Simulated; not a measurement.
# How the atoms sit in Sr₂NiWO₆

Sr₂NiWO₆ in the tetragonal space group I4/m, a = 5.502 Å and c = 7.893 Å. The picture shows the structure after relaxing cell and atoms with PBEsol.

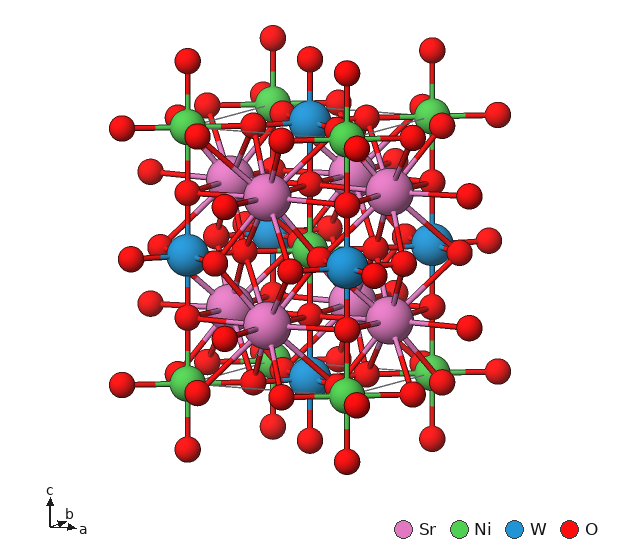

Atoms beyond the cell are drawn where they complete the neighbours of those inside.

## Exercises

1. By how many O atoms is Sr surrounded, and in which shape?
2. By how many O atoms is Ni surrounded, and in which shape?
3. By how many O atoms is W surrounded, and in which shape?
4. And seen from O: to which atoms is it bound?

## Answers

1. Twelve O, at the corners of a distorted cuboctahedron, eight at 2.57–2.75 Å and four at 2.98 Å.
2. Six O, at the corners of an octahedron, 2.02–2.03 Å away.
3. Six O, at the corners of a regular octahedron, 1.91–1.92 Å away.
4. To one Ni, four Sr and one W.

Run time: 2.1 min on 8 threads of Arm Neoverse V2, shared host (cell relaxation, PBEsol, spin-polarised, Sr2NiWO6, 10 atoms, k-mesh 6×6×6, cutoff 1333.4 eV).
